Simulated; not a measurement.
## GdP (Fm-3m): heat capacity C_V against temperature, fitted and tested on a withheld row

System: GdP (Fm-3m), 1 Gd and 1 P in the cell. Cell as run: a = 4.006, b = 4.006, c = 4.006 Å, angles 60.0, 60.0, 60.0°, 2 atoms. From the study “GdP (Fm-3m): from the cell to its phonons”.

Method: DFT PBEsol+U, scalar-relativistic, plane waves, PAW. Settings shared by all rows: cutoff 420 eV, 12×12×12 k-mesh, 4×4×4 q-mesh, Gaussian occupations, smearing width 0.15 eV, collinear spin, U eff Gd: 6.0 eV, Hubbard terms Gd f U_eff 6 eV, starting moments 7.7 0 μB. The run is spin-polarised, with a total moment of 7.00 μB a cell (absolute 7.21). The program's warnings: filled band counts differ across k points, magnetic order settling ended and stability check not made. The ferromagnetic order comes from parallel starting moments and need not be the ground state. The magnetic start carried on was not the lowest tried: another (antiferromagnetic, q = (0.5, 0.5, 0.5)) ended 1.9 meV/atom lower in single points. Spin-orbit coupling is left out, which can matter for the heavy elements here. These are harmonic frequencies at zero temperature: anharmonic shifts, linewidths and thermal expansion are left out.

Harmonic thermodynamic functions per atom, from the density of states. Interpolated from a 4×4×4 q mesh.

Computed values, one withheld:

| temperature (K) | heat capacity C_V (J/mol-atom/K) |
| --- | --- |
| 0 | 0.00 |
| 50 | 6.47 |
| 100 | 14.46 |
| 200 | 21.16 |
| 300 | 23.11 |
| 400 | 23.88 |
| 500 | ? |
| 600 | 24.46 |
| 700 | 24.59 |
| 800 | 24.67 |
| 900 | 24.73 |
| 1000 | 24.77 |

Fit the rows given and predict the heat capacity C_V at temperature = 500 K.

**Law.** At high temperature the harmonic heat capacity approaches 3R as C_V = 3R (1 − Θ²/20T² + b/T⁴), a parabola in 1/T², with Θ the second-moment Debye temperature. Only rows above 0.85 × 3R are used. In symbols, C_V = c0 + c1 w + c2 w², w = 10⁴/T², with heat capacity C_V in J/mol-atom/K.

**Fit.** Least squares on 7 rows gives c0 = 24.9466, c1 = -17.7767 and c2 = 11.2331.

| temperature (K) | w | computed | fit | computed − fit |
| --- | --- | --- | --- | --- |
| 300 | 0.11111 | 23.11 | 23.110 | 0.000 |
| 400 | 0.0625 | 23.88 | 23.879 | 0.001 |
| 600 | 0.027778 | 24.46 | 24.461 | -0.001 |
| 700 | 0.020408 | 24.59 | 24.588 | 0.002 |
| 800 | 0.015625 | 24.67 | 24.672 | -0.002 |
| 900 | 0.012346 | 24.73 | 24.729 | 0.001 |
| 1000 | 0.01 | 24.77 | 24.770 | 0.000 |

The intercept, 24.95, stands against 3R = 24.94 J/(mol K). From the linear term, Θ = √(−20 × 10⁴ c1 / c0) = 378 K.

**Prediction.** At temperature = 500 K, w = 0.04, so the law predicts 24.254 J/mol-atom/K. The computed value is 24.25 J/mol-atom/K, within one unit of its last digit of the prediction. The row lies between fitted rows, so this is an interpolation. The miss is of the size of the rounding of the printed values.

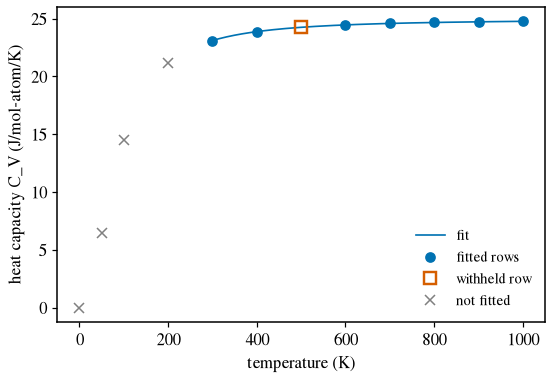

The rows, the fitted law and the withheld row.

The run (DFPT phonons, PBEsol+U, spin-polarised, GdP, 2 atoms, k-mesh 12×12×12, cutoff 420 eV, q-mesh 4×4×4) took 8.5 min on 8 threads of AMD EPYC 7R43 (Zen 3), shared host.

[Hosts, paths, dates, database ids (printed as entryN), source tags and the programs' standing remarks are cut or masked in the printed files.]
